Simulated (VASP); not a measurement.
# BAs: Born-charge calculation (part 1 of 2)

- system: BAs (F-43m, 2 atoms in the cell)
- method: Kohn-Sham DFT of a periodic cell, PBE, VASP PAW PBE potentials, recommended, no spin polarisation (VASP 6.6.1)

The structure derives from an entry of the Crystallography Open Database.

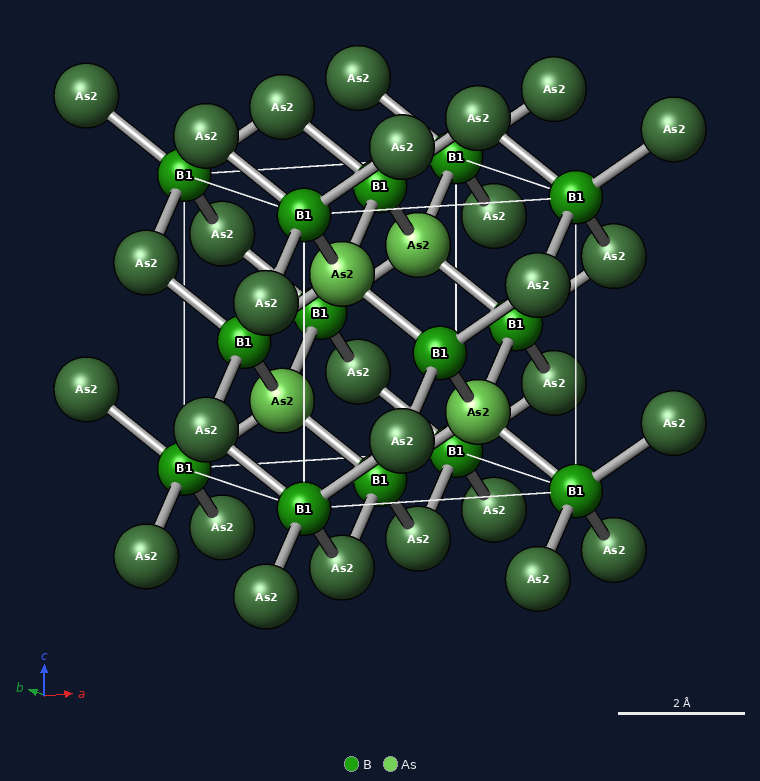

Figure 1. The structure as given in the input (ball-and-stick view of the cell 4 times as large as that of the calculation, set on its symmetry axes, seen slightly off an axis; neighbours outside the cell are drawn fainter; atoms are numbered from 1 in the order of the input). An atom can appear more than once, as a periodic image. Near neighbours in the periodic cell (some may lie outside the picture): B has 4 As at 2.06 Å; As has 4 B at 2.06 Å.

INCAR
```
  ALGO = Fast
  EDIFF = 1E-8
  ENCUT = 200
  GGA = PE
  IBRION = 8
  ISIF = 2
  ISMEAR = 0
  LASPH = T
  LCHARG = F
  LEPSILON = T
  LREAL = F
  LWAVE = F
  NELM = 100
  NSW = 1
  PREC = Accurate
  SIGMA = 0.02
```

KPOINTS
```
k-points
0
Gamma
  12 12 12
```

POSCAR
```
BAs                                     
1.0
   -0.0000000000      2.3762264672      2.3762264672
    2.3762264672     -0.0000000000      2.3762264672
    2.3762264672      2.3762264672      0.0000000000
  B               As            
     1     1
Direct
     0.0000000000000000    0.0000000000000000    0.0000000000000000
     0.2500000000000000    0.2500000000000000    0.2500000000000000
```

Hardware: 1 thread of Intel Xeon (Granite Rapids), 96 GiB of memory available, shared host.

Run as:
```bash
cat potpaw_PBE.64/B/POTCAR potpaw_PBE.64/As/POTCAR > POTCAR
mpirun -np 1 vasp_std > vasp.out
```

OSZICAR
```
N       E                     dE             d eps       ncg     rms          rms(c)
DAV:   1    -0.954606357086E+00   -0.95461E+00   -0.22117E+03  1224   0.400E+02
DAV:   2    -0.116713836176E+02   -0.10717E+02   -0.10283E+02  1720   0.645E+01
DAV:   3    -0.117641150663E+02   -0.92731E-01   -0.92731E-01  1352   0.780E+00
DAV:   4    -0.117642073585E+02   -0.92292E-04   -0.92292E-04  1648   0.229E-01
DAV:   5    -0.117642074328E+02   -0.74282E-07   -0.74282E-07  1392   0.318E-03    0.550E+00
RMM:   6    -0.112563151211E+02    0.50789E+00   -0.44809E-01  1152   0.420E+00    0.282E+00
RMM:   7    -0.111907031468E+02    0.65612E-01   -0.16965E-01  1152   0.278E+00    0.106E+00
RMM:   8    -0.111842483204E+02    0.64548E-02   -0.22443E-02  1152   0.115E+00    0.136E-01
RMM:   9    -0.111839011321E+02    0.34719E-03   -0.25495E-03  1152   0.381E-01    0.446E-02
RMM:  10    -0.111839929345E+02   -0.91802E-04   -0.30350E-04  1152   0.149E-01    0.350E-02
[... 104 further cycles ...]
RMM:   2    -0.364027403674E-01    0.23001E-02   -0.33823E-04  7097   0.253E-01    0.978E-02
RMM:   3    -0.363616156121E-01    0.41125E-04    0.76373E-05  7416   0.354E-02    0.578E-02
RMM:   4    -0.364168351464E-01   -0.55220E-04    0.40839E-06  7153   0.419E-02    0.359E-03
RMM:   5    -0.364180521835E-01   -0.12170E-05   -0.41496E-06  7629   0.424E-03    0.988E-04
RMM:   6    -0.364153175432E-01    0.27346E-05   -0.15042E-06  7336   0.150E-03    0.223E-04
RMM:   7    -0.364135352704E-01    0.17823E-05   -0.37338E-07  7641   0.359E-04    0.436E-05
RMM:   8    -0.364132309120E-01    0.30436E-06   -0.12322E-07  7686   0.843E-05    0.199E-05
RMM:   9    -0.364133377312E-01   -0.10682E-06   -0.18847E-08  7794   0.374E-05    0.298E-06
RMM:  10    -0.364133209291E-01    0.16802E-07   -0.31697E-09  7404   0.443E-06    0.166E-06
RMM:  11    -0.364133173427E-01    0.35865E-08   -0.38326E-09  6911   0.381E-06    0.120E-07
 Linear response finished
```

Parts of OUTCAR
```
EDIFF = 1E-8
   ENCUT = 200
   GGA = PE
   IBRION = 8
   ISIF = 2
   ISMEAR = 0
   LASPH = T
   LEPSILON = T
   LREAL = F
   NELM = 100
   NSW = 1
   PREC = Accurate

 ion  position               nearest neighbor table
   1  0.000  0.000  0.000-   2 2.06   2 2.06   2 2.06   2 2.06
   2  0.250  0.250  0.250-   1 2.06   1 2.06   1 2.06   1 2.06

  LATTYP: Found a face centered cubic cell.
 ALAT       =     4.7524529344

  Lattice vectors:

 A1 = (   0.0000000000,   2.3762264672,   2.3762264672)
 A2 = (   2.3762264672,   0.0000000000,   2.3762264672)
 A3 = (   2.3762264672,   2.3762264672,   0.0000000000)

Analysis of symmetry for initial positions (statically):
=====================================================================
 Subroutine PRICEL returns:
 Original cell was already a primitive cell.

 Routine SETGRP: Setting up the symmetry group for a
 face centered cubic supercell.

 Subroutine GETGRP returns: Found 24 space group operations
 (whereof 24 operations were pure point group operations)
 out of a pool of 48 trial point group operations.

The static configuration has the point symmetry T_d .

Analysis of symmetry for dynamics (positions and initial velocities):
=====================================================================
 Subroutine PRICEL returns:
 Original cell was already a primitive cell.

 Routine SETGRP: Setting up the symmetry group for a
 face centered cubic supercell.

 Subroutine GETGRP returns: Found 24 space group operations
 (whereof 24 operations were pure point group operations)
 out of a pool of 48 trial point group operations.

The dynamic configuration has the point symmetry T_d .

 Subroutine INISYM returns: Found 24 space group operations
 (whereof 24 operations are pure point group operations),
 and found     1 'primitive' translations

----------------------------------------------------------------------------------------

                                     Primitive cell

  volume of cell :      26.8345

  direct lattice vectors                    reciprocal lattice vectors
     0.000000000  2.376226467  2.376226467    -0.210417655  0.210417655  0.210417655
     2.376226467  0.000000000  2.376226467     0.210417655 -0.210417655  0.210417655
     2.376226467  2.376226467  0.000000000     0.210417655  0.210417655 -0.210417655

  length of vectors
     3.360491697  3.360491697  3.360491697     0.364454069  0.364454069  0.364454069

  position of ions in fractional coordinates (direct lattice)
     0.000000000  0.000000000  0.000000000
     0.250000000  0.250000000  0.250000000

  ion indices of the primitive-cell ions
   primitive index   ion index
                 1           1
                 2           2

----------------------------------------------------------------------------------------

 KPOINTS: k-points

Automatic generation of k-mesh.
 Grid dimensions read from file:
 generate k-points for:   12   12   12

 Generating k-lattice:

  Cartesian coordinates                     Fractional coordinates (reciprocal lattice)
    -0.017534805  0.017534805  0.017534805     0.083333333  0.000000000  0.000000000
     0.017534805 -0.017534805  0.017534805     0.000000000  0.083333333  0.000000000
     0.017534805  0.017534805 -0.017534805     0.000000000  0.000000000  0.083333333

  Length of vectors
     0.030371172  0.030371172  0.030371172

  Shift w.r.t. Gamma in fractional coordinates (k-lattice)
     0.000000000  0.000000000  0.000000000

 Subroutine IBZKPT returns following result:
 ===========================================

 Found     72 irreducible k-points:

 Following reciprocal coordinates:
            Coordinates               Weight
  0.000000  0.000000  0.000000      1.000000
  0.083333  0.000000  0.000000      8.000000
  0.166667  0.000000  0.000000      8.000000
  0.250000  0.000000  0.000000      8.000000
  0.333333  0.000000  0.000000      8.000000
  0.416667  0.000000  0.000000      8.000000
  0.500000  0.000000  0.000000      4.000000
  0.083333  0.083333  0.000000      6.000000
  0.166667  0.083333  0.000000     24.000000
  0.250000  0.083333  0.000000     24.000000
  0.333333  0.083333  0.000000     24.000000
  0.416667  0.083333  0.000000     24.000000
  0.500000  0.083333  0.000000     24.000000
 -0.416667  0.083333  0.000000     24.000000
 -0.333333  0.083333  0.000000     24.000000
 -0.250000  0.083333  0.000000     24.000000
 -0.166667  0.083333  0.000000     24.000000
 -0.083333  0.083333  0.000000     12.000000
  0.166667  0.166667  0.000000      6.000000
  0.250000  0.166667  0.000000     24.000000
  0.333333  0.166667  0.000000     24.000000
  0.416667  0.166667  0.000000     24.000000
  0.500000  0.166667  0.000000     24.000000
 -0.416667  0.166667  0.000000     24.000000
 [... further k-points ...]
   k-points           NKPTS =     72   k-points in BZ     NKDIM =     72   number of bands    NBANDS=      8
   number of dos      NEDOS =    301   number of ions     NIONS =      2
   total plane-waves  NPLWV =   4096
   dimension x,y,z NGX =    16 NGY =   16 NGZ =   16
   dimension x,y,z NGXF=    32 NGYF=   32 NGZF=   32
   ions per type =               1   1
   NGX,Y,Z   is equivalent  to a cutoff of   7.92,  7.92,  7.92 a.u.
   NGXF,Y,Z  is equivalent  to a cutoff of  15.83, 15.83, 15.83 a.u.
 SYSTEM =  unknown system
   PREC   = accura    normal or accurate (medium, high low for compatibility)
   ISTART =      0    job   : 0-new  1-cont  2-samecut
   ICHARG =      2    charge: 1-file 2-atom 10-const
   ISPIN  =      1    spin polarized calculation?
   LNONCOLLINEAR =      F non collinear calculations
   LSORBIT =      F    spin-orbit coupling
   LASPH  =      T    aspherical Exc in radial PAW
   ENCUT  =  200.0 eV  14.70 Ry    3.83 a.u.   3.88  3.88  3.88*2*pi/ulx,y,z
   NELM   =    100;   NELMIN=  2; NELMDL= -5     # of ELM steps
   EDIFF  = 0.1E-07   stopping-criterion for ELM
   LREAL  =      F    real-space projection
   EDIFFG = 0.1E-06   stopping-criterion for IOM
   NSW    =      1    number of steps for IOM
   IBRION =      8    ionic relax: 0-MD 1-quasi-New 2-CG
   NFREE  =      0    steps in history (QN), initial steepest desc. (CG)
   ISIF   =      2    stress and relaxation
   ISYM   =      2    0-nonsym 1-usesym 2-fastsym
   POTIM  = 0.5000    time-step for ionic-motion
   TEBEG  =    0.0;   TEEND  =   0.0 temperature during run
   PSTRESS=    0.0 pullay stress
   NELECT =       8.0000    total number of electrons
   NUPDOWN=      -1.0000    fix difference up-down
   EMIN   =  10.00;   EMAX   =-10.00  energy-range for DOS
   EFERMI =   0.00;   METHOD = LEGACY
   ISMEAR =     0;   SIGMA  =   0.02  broadening in eV -4-tet -1-fermi 0-gaus
   EFERMI_NEDOS =   21; number of points for ismear=-14 and -15
   IALGO  =     68    algorithm
   IMIX   =      4    mixing-type and parameters
     AMIX     =   0.40;   BMIX     =  1.00
     AMIX_MAG =   1.60;   BMIX_MAG =  1.00
  volume/ion in A,a.u.               =      13.42        90.54
  Fermi-wavevector in a.u.,A,eV,Ry     =   1.093638  2.066677 16.273173  1.196044
  Thomas-Fermi vector in A             =   2.229927
   LORBIT       =      0    0 simple, 1 ext, 2 COOP (PROOUT), +10 PAW based schemes
   GGA     = PE    functional components
   LHFCALC =     F    Hartree Fock is set to
   AEXX    =    0.0000 exact exchange contribution
   IVDW    =     0    specifies the selected vdW correction
   LEPSILON=     T    determine dielectric tensor
   LRPA    =     F    only Hartree local field effects (RPA)
 non-spin polarized calculation
 RMM-DIIS sequential band-by-band and
 Gauss-broadening in eV      SIGMA  =   0.02
  energy-cutoff  :      200.00
  volume of cell :       26.83
 maximum number of plane-waves:       190
   NGX =  7   NGY =  7   NGZ =  7

--------------------------------------- Ionic step        1  -------------------------------------------

 number of electron       7.9999991 magnetization

 E-fermi :   6.5117     XC(G=0): -10.6543     alpha+bet :-12.3561

 val. band max:        6.3594066771   @ k =   0.0000   0.0000   0.0000
 cond. band min:       7.4733579899   @ k =   0.4167   0.4167   0.0000
 fundamental gap:      1.1139513128
 Fermi energy:         6.5116577359

 k-point     1 :       0.0000    0.0000    0.0000
  band No.  band energies     occupation
      1      -9.2533      2.00000
      2       6.3594      2.00000
      3       6.3594      2.00000
      4       6.3594      2.00000
      5       9.6417      0.00000
      6       9.6417      0.00000
      7       9.6417      0.00000
      8      11.1204      0.00000

 k-point     2 :       0.0833    0.0000    0.0000
  band No.  band energies     occupation
      1      -9.1371      2.00000
      2       5.2964      2.00000
      3       6.1358      2.00000
      4       6.1358      2.00000
      5       9.8071      0.00000
      6       9.9369      0.00000
      7       9.9369      0.00000
      8      11.7462      0.00000

 k-point     3 :       0.1667    0.0000    0.0000
  band No.  band energies     occupation
      1      -8.7924      2.00000
      2       3.3399      2.00000
      3       5.6620      2.00000
      4       5.6620      2.00000
      5       9.6775      0.00000
      6      10.5456      0.00000
      7      10.5456      0.00000
      8      13.1012      0.00000
```

Time and hardware: the VASP run behind this (2 atoms in its input) took 36 s of wall time on one MPI rank of Intel Xeon 6975P-C (Granite Rapids). The machine was shared with other jobs, which can slow a run.
